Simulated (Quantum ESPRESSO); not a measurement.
# X-ray absorption near the B K edge of Be₂B: what the core hole does

Be₂B, cubic, space group Fm3̄m (No. 225), a = 4.670 Å. Nearest to the absorbing atom are eight Be at 2.02 Å. Quantum ESPRESSO's XSpectra gave the spectrum, with LDA and dipole transitions into the empty bands. The lines are broadened by a Lorentzian of 0.4 eV half width that widens to 1.75 eV at 25 eV.

Both curves are for the same site and scaled to the same mean over the first 15 eV, so a change of the whole doesn't show. Each counts energy from its own Fermi level.

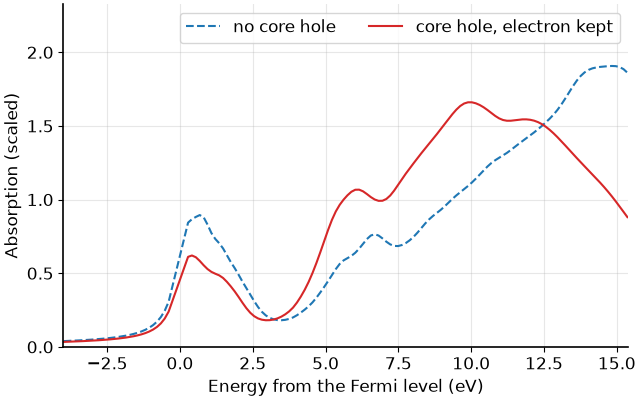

Point by point the curves differ by up to 51 % of the greatest height. The holes repeat every 5.7 Å, close enough that they may still act on each other.

Unless a measurement is named, the values are calculated.

What the underlying runs cost (LDA, Be2B, cutoff 57 Ry), all on 4 MPI ranks of Intel Xeon Platinum 8488C (Sapphire Rapids), shared host:

| program | run | atoms | k-mesh | core hole | wall time |
| --- | --- | --- | --- | --- | --- |
| Quantum ESPRESSO's pw.x | SCF | 3 | 10×10×10 | – | 3.2 s |
| Quantum ESPRESSO's xspectra.x | absorption spectrum | 3 | 11×11×11 | – | 28 s |
| Quantum ESPRESSO's pw.x | SCF | 18 | 5×5×5 | XCH | 69 s |
| Quantum ESPRESSO's xspectra.x | absorption spectrum | 18 | 6×6×6 | XCH | 6.1 min |

Each time is that of one step. Some steps read the files of earlier runs, which need not all be listed here.

[This study's Quantum ESPRESSO runs used version 7.5.]
